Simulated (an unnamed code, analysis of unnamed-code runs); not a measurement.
## ScOF (P2_1/c), nudged elastic band: V_O hop (2.6 Å) (q = +2)

How high is the barrier when O changes place in ScOF (P2_1/c)? The case: V_O hop (2.6 Å), charge +2, in a cell of 48 host atoms with 1 O taken out.

Calculated with the unnamed code; plane-wave PAW DFT, PBEsol; nudged elastic band between two relaxed defect structures at fixed charge in a uniform background.

**1. Starting point**

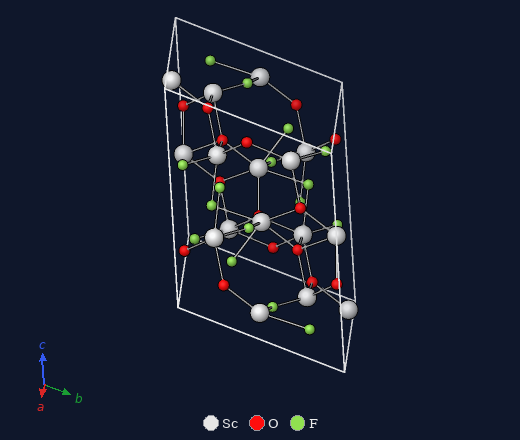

The cell as given, slightly off an axis (scandium white, oxygen red, fluorine green).

The cell holds 47 atoms: 16 Sc, 15 O and 16 F. Its edges and angles: a = 9.451 Å, b = 8.407 Å, c = 9.451 Å, α = 109.8°, β = 114.3°, γ = 108.8°. It derives from ScOF (space group P2_1/c). Nearest the centre at fractional (0.500, 0.500, 0.500): O21 at 1.32 Å, Sc1 at 1.61 Å, Sc12 at 1.61 Å, F33 at 2.45 Å, F42 at 2.45 Å, O28 at 2.88 Å, O17 at 2.88 Å, O20 at 2.92 Å. The cell carries charge +2.

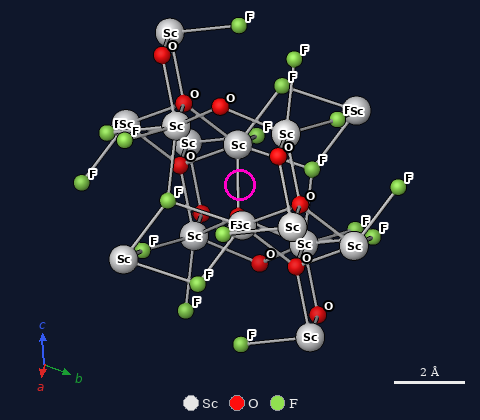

The atoms within 5 Å of the centre. A ring marks the middle of the ideal hop wherever no atom is near it.

The cell's shortest repeat is 8.4 Å.

**2. Relaxation of the start point, charge +2**

The ends come first: from an unrelaxed start the top is counted from too high an energy, and the barrier comes out too low. Small random displacements break the symmetry of the ideal sites, so that the defect can distort if it gains by it. The charge of +2 is set by the electron count, and a uniform background keeps the cell neutral.

Contents of qp2_c48k1s.start/input.yaml:

```yaml
crystal:
  lattice:
    - [-6.0530124, 5.12448978, 5.14087464]
    - [4.25451339, -5.12448978, 5.1297129]
    - [6.0530124, 5.12448978, -5.14087464]
  atoms:
    - { symbol: Sc, position: [0.38002762, 0.48988169, 0.58187465] }
    - { symbol: Sc, position: [0.38002762, 0.98988169, 0.08187465] }
    - { symbol: Sc, position: [0.88002762, 0.48988169, 0.08187465] }
    - { symbol: Sc, position: [0.88002762, 0.98988169, 0.58187465] }
    - { symbol: Sc, position: [0.09199296, 0.26011831, 0.14014593] }
    - { symbol: Sc, position: [0.09199296, 0.76011831, 0.64014593] }
    - { symbol: Sc, position: [0.59199296, 0.26011831, 0.64014593] }
    - { symbol: Sc, position: [0.59199296, 0.76011831, 0.14014593] }
    - { symbol: Sc, position: [0.11997238, 0.01011831, 0.41812535] }
    - { symbol: Sc, position: [0.11997238, 0.51011831, 0.91812535] }
    - { symbol: Sc, position: [0.61997238, 0.01011831, 0.91812535] }
    - { symbol: Sc, position: [0.61997238, 0.51011831, 0.41812535] }
    - { symbol: Sc, position: [0.40800704, 0.23988169, 0.85985407] }
    - { symbol: Sc, position: [0.40800704, 0.73988169, 0.35985407] }
    - { symbol: Sc, position: [0.90800704, 0.23988169, 0.35985407] }
    - { symbol: Sc, position: [0.90800704, 0.73988169, 0.85985407] }
    - { symbol: O, position: [0.37907509, 0.27782221, 0.64495376] }
    - { symbol: O, position: [0.37907509, 0.77782221, 0.14495376] }
    - { symbol: O, position: [0.87907509, 0.27782221, 0.14495376] }
    - { symbol: O, position: [0.87907509, 0.77782221, 0.64495376] }
    - { symbol: O, position: [0.36713155, 0.47217779, 0.35125288] }
    - { symbol: O, position: [0.36713155, 0.97217779, 0.85125288] }
    - { symbol: O, position: [0.86713155, 0.47217779, 0.85125288] }
    - { symbol: O, position: [0.86713155, 0.97217779, 0.35125288] }
    - { symbol: O, position: [0.12092491, 0.22217779, 0.35504624] }
    - { symbol: O, position: [0.12092491, 0.72217779, 0.85504624] }
    - { symbol: O, position: [0.62092491, 0.22217779, 0.85504624] }
    - { symbol: O, position: [0.62092491, 0.72217779, 0.35504624] }
    - { symbol: O, position: [0.13286845, 0.02782221, 0.64874712] }
    - { symbol: O, position: [0.13286845, 0.52782221, 0.14874712] }
    - { symbol: O, position: [0.63286845, 0.02782221, 0.14874712] }
    - { symbol: F, position: [0.49316105, 0.30089664, 0.13499776] }
    - { symbol: F, position: [0.49316105, 0.80089664, 0.63499776] }
    - { symbol: F, position: [0.99316105, 0.30089664, 0.63499776] }
    - { symbol: F, position: [0.99316105, 0.80089664, 0.13499776] }
    - { symbol: F, position: [0.33410112, 0.44910336, 0.94226441] }
    - { symbol: F, position: [0.33410112, 0.94910336, 0.44226441] }
    - { symbol: F, position: [0.83410112, 0.44910336, 0.44226441] }
    - { symbol: F, position: [0.83410112, 0.94910336, 0.94226441] }
    - { symbol: F, position: [0.00683895, 0.19910336, 0.86500224] }
    - { symbol: F, position: [0.00683895, 0.69910336, 0.36500224] }
    - { symbol: F, position: [0.50683895, 0.19910336, 0.36500224] }
    - { symbol: F, position: [0.50683895, 0.69910336, 0.86500224] }
    - { symbol: F, position: [0.16589888, 0.05089664, 0.05773559] }
    - { symbol: F, position: [0.16589888, 0.55089664, 0.55773559] }
    - { symbol: F, position: [0.66589888, 0.05089664, 0.55773559] }
    - { symbol: F, position: [0.66589888, 0.55089664, 0.05773559] }
total_charge: 2
basis:
  ecutwfc: 420
  xc_grid: 2
hamiltonian:
  xc: pbesol
kpoints:
  mp_grid: { grid: [1, 1, 1], shift: [0.25, 0.25, 0.25] }
scf:
  occupations: { method: fixed }
  max_iter: 100
output:
  forces: true
relax:
  f_tol: 0.02
  max_steps: 70
  random_displacement: { amplitude: 0.03, seed: 2782 }
```

On the command line:

```console
dft run input.yaml --threads 8 --pin off --max-ram 14131MiB --backend cpu --events-out ev --progress --plain --runs-dir out
```

Numbers of over 12 decimals in the logs are rounded to 6 here.

The log of the run:

```text
[... repeated set-up lines and file paths are left out, and long positions are rounded to six places ...]
The last accepted step is kept in <dir> (removed where the run ends without a failure and the disk answers)
Engine: dft, aarch64-unknown-linux-gnu
Pseudopotentials: kind: paw
Pseudopotential: Sc, paw, valence charge 11, recommended cutoff 420 eV (normal), Sc.paw
Pseudopotential: O, paw, valence charge 6, recommended cutoff 420 eV (normal), O.paw
Pseudopotential: F, paw, valence charge 7, recommended cutoff 420 eV (normal), F.paw
Functional definition: PBEsol
  exchange = pbesol_x
  correlation = pbesol_c
Crystal: 47 atoms, lattice volume = 542.398 Å³
Basis set: ecut = 420 eV, 10587 PW (Γ), exchange–correlation on 128×120×128 points (8 copies of the dense FFT grid, shifted against one another)
Bands: 235, of which v1, the nominal top of the filled ones, is band 188 counted from 1 (187 counted from 0)
Symmetry: 1 space group operations
k-points: 1
Non-local potential: Sc, projectors of the file, l = 0: 3, l = 1: 2, l = 2: 3, l = 3: 1
Non-local potential: O, projectors of the file, l = 0: 2, l = 1: 2, l = 2: 1
Non-local potential: F, projectors of the file, l = 0: 2, l = 1: 2, l = 2: 1
PAW form: soft (Blöchl's): semilocal exchange-correlation on the pseudo side does not see the compensation charge
PAW frozen core: Sc, regenerated for the run's functional, and the local potential with it (the file was generated under x = pbe(κ = 0.804, μ = 0.219515), c = pbe(β = 0.066725))
PAW frozen core: O, regenerated for the run's functional, and the local potential with it (the file was generated under x = pbe(κ = 0.804, μ = 0.219515), c = pbe(β = 0.066725))
PAW frozen core: F, regenerated for the run's functional, and the local potential with it (the file was generated under x = pbe(κ = 0.804, μ = 0.219515), c = pbe(β = 0.066725))
PAW one-centre angular grid: Sc, 590 points (default); XC on 64 Gauss nodes
PAW one-centre angular grid: O, 110 points (default); XC on 64 Gauss nodes
PAW one-centre angular grid: F, 110 points (default); XC on 64 Gauss nodes
Initial density: superposition of atomic densities (neutral atoms scaled as one to the charged cell's electrons: chi_scale 0, normalization atom), corrected by the library's trained network
Initial wavefunctions: pseudopotential atomic-orbital guess
Functional: x = pbesol(κ = 0.804, μ = 0.123457), c = pbesol(β = 0.046)
SCF iter   1: F=—  HF=-55116.072859 eV  |F-HF|=—  |Δ(HF+E_count)|=         —  Δρ=1.65e-2  dr2=6.24e0  ethr=1.77e-3  ⟨swp⟩=4.0  Hψ=723  notcnv=0  defer=45
preconditioner: auto → Resta (q_TF=auto, 2.567 Å⁻¹)  ε∞=3.8  [insulator: Δε(μ)=3.335 eV  Ē_g=17.525 eV  n_scr=154 (ndim 8)  ℏωp=29.6 eV  f_vac=0.061  ε∞_Penn≈3.8]
SCF iter   2: F=—  HF=-55114.611216 eV  |F-HF|=—  |Δ(HF+E_count)|=    1.46e0  Δρ=9.56e-3  dr2=1.79e0  ethr=1.66e-3  ⟨swp⟩=3.0  Hψ=257  notcnv=0  defer=45
SCF iter   3: F=—  HF=-55114.136170 eV  |F-HF|=—  |Δ(HF+E_count)|=   4.75e-1  Δρ=8.27e-3  dr2=3.67e-1  ethr=4.76e-4  ⟨swp⟩=4.0  Hψ=371  notcnv=0  defer=45
SCF iter   4: F=—  HF=-55114.062864 eV  |F-HF|=—  |Δ(HF+E_count)|=   7.33e-2  Δρ=3.40e-3  dr2=6.18e-2  ethr=9.75e-5  ⟨swp⟩=3.0  Hψ=363  notcnv=0  defer=45
SCF iter   5: F=—  HF=-55114.053632 eV  |F-HF|=—  |Δ(HF+E_count)|=   9.23e-3  Δρ=8.29e-4  dr2=4.46e-3  ethr=1.64e-5  ⟨swp⟩=2.0  Hψ=301  notcnv=0  defer=45
SCF iter   6: F=—  HF=-55114.054071 eV  |F-HF|=—  |Δ(HF+E_count)|=   4.39e-4  Δρ=5.88e-4  dr2=1.89e-3  ethr=1.19e-6  ⟨swp⟩=2.0  Hψ=366  notcnv=0  defer=45
SCF iter   7: F=—  HF=-55114.053934 eV  |F-HF|=—  |Δ(HF+E_count)|=   1.37e-4  Δρ=1.39e-4  dr2=8.58e-5  ethr=5.02e-7  ⟨swp⟩=2.0  Hψ=345  notcnv=0  defer=45
SCF iter   8: F=—  HF=-55114.053996 eV  |F-HF|=—  |Δ(HF+E_count)|=   6.26e-5  Δρ=9.54e-5  dr2=3.88e-5  ethr=2.28e-8  ⟨swp⟩=2.0  Hψ=365  notcnv=0  defer=45
SCF iter   9: F=-55114.053994 eV  HF=-55114.053994 eV  |F-HF|=5.08e-7  |Δ(HF+E_count)|=   2.60e-6  Δρ=1.96e-5  dr2=2.53e-6  ethr=2.66e-9  ⟨swp⟩=2.0  Hψ=743  notcnv=0
SCF 1 converged in 9 iterations: F = -55114.053994 eV  dr2 = 2.53e-6
  greatest PAW one-centre occupation: 0.998 electrons in one spin orbital (limit 2), on the Sc atom at site 7 (counted from 0), in its partial waves of l = 0
relax step   1: F+E_penalty+E_count = -55114.05399434 eV  Δ(F+E_penalty+E_count) = +0.000e0 eV  max|allowed force component| = 2.851e0 eV/Å  Δτ_max = 0.0000 Å  (9 SCF iters, dr2 threshold 1.00e-5 eV, accepted)
[... the SCF cycles and remarks between the steps are left out from here to the last step ...]
relax step   2: F+E_penalty+E_count = -55116.64464440 eV  Δ(F+E_penalty+E_count) = -2.591e0 eV  max|allowed force component| = 1.124e0 eV/Å  Δτ_max = 0.1934 Å  (7 SCF iters, dr2 threshold 1.00e-4 eV, accepted)
relax step   3: F+E_penalty+E_count = -55117.00491236 eV  Δ(F+E_penalty+E_count) = -3.603e-1 eV  max|allowed force component| = 1.866e-1 eV/Å  Δτ_max = 0.1518 Å  (7 SCF iters, dr2 threshold 7.89e-5 eV, accepted)
relax step   4: F+E_penalty+E_count = -55117.02916328 eV  Δ(F+E_penalty+E_count) = -2.425e-2 eV  max|allowed force component| = 5.261e-2 eV/Å  Δτ_max = 0.0622 Å  (7 SCF iters, dr2 threshold 2.18e-6 eV, accepted)
SCF iter   1: F=—  HF=-55117.032047 eV  |F-HF|=—  |Δ(HF+E_count)|=         —  Δρ=9.20e-4  dr2=3.08e-3  ethr=5.84e-6  ⟨swp⟩=3.0  Hψ=387  notcnv=0  defer=45
SCF iter   2: F=—  HF=-55117.031302 eV  |F-HF|=—  |Δ(HF+E_count)|=   7.45e-4  Δρ=4.36e-4  dr2=5.96e-4  ethr=8.19e-7  ⟨swp⟩=3.0  Hψ=385  notcnv=0  defer=45
SCF iter   3: F=—  HF=-55117.031179 eV  |F-HF|=—  |Δ(HF+E_count)|=   1.24e-4  Δρ=1.87e-4  dr2=1.54e-4  ethr=1.58e-7  ⟨swp⟩=2.0  Hψ=329  notcnv=0  defer=40
SCF iter   4: F=—  HF=-55117.031146 eV  |F-HF|=—  |Δ(HF+E_count)|=   3.28e-5  Δρ=4.70e-5  dr2=7.59e-6  ethr=4.09e-8  ⟨swp⟩=2.0  Hψ=303  notcnv=0  defer=40
SCF iter   5: F=—  HF=-55117.030829 eV  |F-HF|=—  |Δ(HF+E_count)|=   3.16e-4  Δρ=1.17e-5  dr2=6.89e-7  ethr=2.02e-9  ⟨swp⟩=2.0  Hψ=371  notcnv=0  defer=40
SCF iter   6: F=—  HF=-55117.030830 eV  |F-HF|=—  |Δ(HF+E_count)|=   2.25e-7  Δρ=8.47e-6  dr2=3.08e-7  ethr=2.66e-11  ⟨swp⟩=4.0  Hψ=717  notcnv=0
SCF iter   7: F=-55117.030830 eV  HF=-55117.030830 eV  |F-HF|=9.84e-9  |Δ(HF+E_count)|=   2.58e-8  Δρ=2.12e-6  dr2=2.01e-8  ethr=2.66e-11  ⟨swp⟩=3.0  Hψ=728  notcnv=0
SCF 5 converged in 7 iterations: F = -55117.030830 eV  dr2 = 2.01e-8
relax step   5: F+E_penalty+E_count = -55117.03082969 eV  Δ(F+E_penalty+E_count) = -1.666e-3 eV  max|allowed force component| = 9.599e-3 eV/Å  Δτ_max = 0.0129 Å  (7 SCF iters, accepted)
SCF converged after 7 iterations
Free energy (F): -55117.030830 eV
Harris-Foulkes:  -55117.030830 eV  (|F-HF|=9.84e-9)
Internal energy: -55117.030830 eV  (E = F + TS)
E sigma→0 (E₀):  -55117.030830 eV
Fermi energy:    6.945766 eV
--- Per-component energies (eV) ---
  E_band       = -2900.633633
  E_kinetic    = 10124.625457
  E_local      = -26363.309460  (includes V_loc(G=0)·N_el)
  E_nonlocal   = 3162.755982
  E_hartree    = 9343.436709
  E_xc         = -4025.823902
  E_vxc        = -5111.001558  (∫ρ·V_xc dr)
  E_paw        = -20269.149779  (= ΣΔE_a)
  E_vpaw       = -3400.648033  (= ΣTr[D̂ρ^β])
  E_aug_tail   = 0.069878  (compensation charges beyond the density's cutoff)
  E_ewald      = -27092.908516
  E_core_change = 3.272801  (= ΣΔE_core)
  E_smearing   = -0.000000  (= −TS)
  E_closure    = 0.000000  (closes the sum)
  E_deformation_potential = 35.272259  (in the stress; not in F)
  Σ components = -55117.030830   (vs F -55117.030830, Δ=0.00e0)
--- Forces (eV/Å), atoms counted from 1 ---
  atom   1  Sc     0.00540381     0.00221734     0.00569850
  atom   2  Sc    -0.00432800    -0.00959883    -0.00175216
  [... 9 atoms left out ...]
  atom  12  Sc     0.00272749    -0.00757234     0.00362457
  [... 1 atom left out ...]
  atom  14  Sc     0.00260820     0.00146773     0.00042324
  [... 2 atoms left out ...]
  atom  17  O     -0.00074590     0.00410503     0.00292181
  [... 2 atoms left out ...]
  atom  20  O      0.00008908     0.00347829    -0.00046775
  atom  21  O     -0.00216615     0.00087643     0.00099144
  [... 3 atoms left out ...]
  atom  25  O      0.00006582    -0.00346613    -0.00091423
  [... 2 atoms left out ...]
  atom  28  O     -0.00104693    -0.00000776     0.00134537
  [... 4 atoms left out ...]
  atom  33  F     -0.00092172    -0.00171650     0.00142442
  [... 8 atoms left out ...]
  atom  42  F     -0.00067207     0.00257455     0.00210804
  [... 5 atoms left out ...]
  max |Σ_I F_I| component: 3.87e-5 eV/Å
--- Relaxed structure (5 steps of the walk, 5 accepted, 0 SCFs on fresh bases) ---
  F+E_penalty+E_count = -55117.03082969 eV   max|allowed force component| = 9.599e-3 eV/Å
  atoms:
    - { symbol: Sc, position: [0.354651, 0.487394, 0.577298] }
    - { symbol: Sc, position: [0.385547, 0.991878, 0.085274] }
    [... 9 atoms left out ...]
    - { symbol: Sc, position: [0.619830, 0.507201, 0.395303] }
    [... 1 atom left out ...]
    - { symbol: Sc, position: [0.406559, 0.734305, 0.357954] }
    [... 2 atoms left out ...]
    - { symbol: O, position: [0.395404, 0.291199, 0.643577] }
    [... 2 atoms left out ...]
    - { symbol: O, position: [0.861998, 0.762035, 0.646287] }
    - { symbol: O, position: [0.381784, 0.475395, 0.370273] }
    [... 3 atoms left out ...]
    - { symbol: O, position: [0.115755, 0.223863, 0.356527] }
    [... 2 atoms left out ...]
    - { symbol: O, position: [0.619079, 0.717426, 0.347588] }
    [... 4 atoms left out ...]
    - { symbol: F, position: [0.483298, 0.794770, 0.633467] }
    [... 8 atoms left out ...]
    - { symbol: F, position: [0.530615, 0.236775, 0.397285] }
    [... 5 atoms left out ...]
```

Run time: 28 s. Hardware: 8 threads of Arm Neoverse N1, shared host; peak memory 1 GiB.

Relaxation path:

```
step  energy less that of the first step (eV)  largest force component (eV/Å)
   1                                   0.0000                          2.8507
   2                                  -2.5906                          1.1239
   3                                  -2.9509                          0.1866
   4                                  -2.9752                          0.0526
   5                                  -2.9768                          0.0096
```

The atoms that moved most (Å, from the sites as typed, ahead of the random displacement, the mean shift of all atoms taken out):

```
atom      dx      dy      dz  length
 F42   0.209   0.091   0.154   0.275
 O23   0.087  -0.243   0.029   0.260
Sc16   0.082   0.148   0.164   0.236
 Sc1   0.113  -0.144  -0.115   0.216
 Sc7  -0.106   0.116  -0.148   0.216
Sc12  -0.152  -0.106   0.106   0.214
 O20   0.042  -0.003  -0.171   0.176
 O17  -0.053   0.005   0.164   0.172
```

Neighbours of O21 at the end:

```
atom  distance (Å)
 Sc1         2.050
Sc12         2.078
Sc14         2.161
 Sc5         2.189
 F33         2.484
 O25         2.631
 O28         2.639
 O30         2.718
```

This step gave:

| Item | Value |
| --- | --- |
| free energy | -55117.0308 eV |
| r.m.s. move of the farther half of the atoms | 0.05091 Å |
| largest move from the ideal geometry of this structure, a common shift of the far atoms taken out | 0.2694 Å |

The relaxation gained 2.977 eV and ended with a largest force component of 0.0096 eV/Å.

[end of part 1 of 3]

[Logs are printed without paths, hosts, clocks, repeated set-up lines and the standing remarks that a program may print on its own settings, such as how far it seeks lower states.]

[Hosts, paths, dates, database ids (printed as entryN), source tags and the programs' standing remarks are cut or masked in the printed files.]
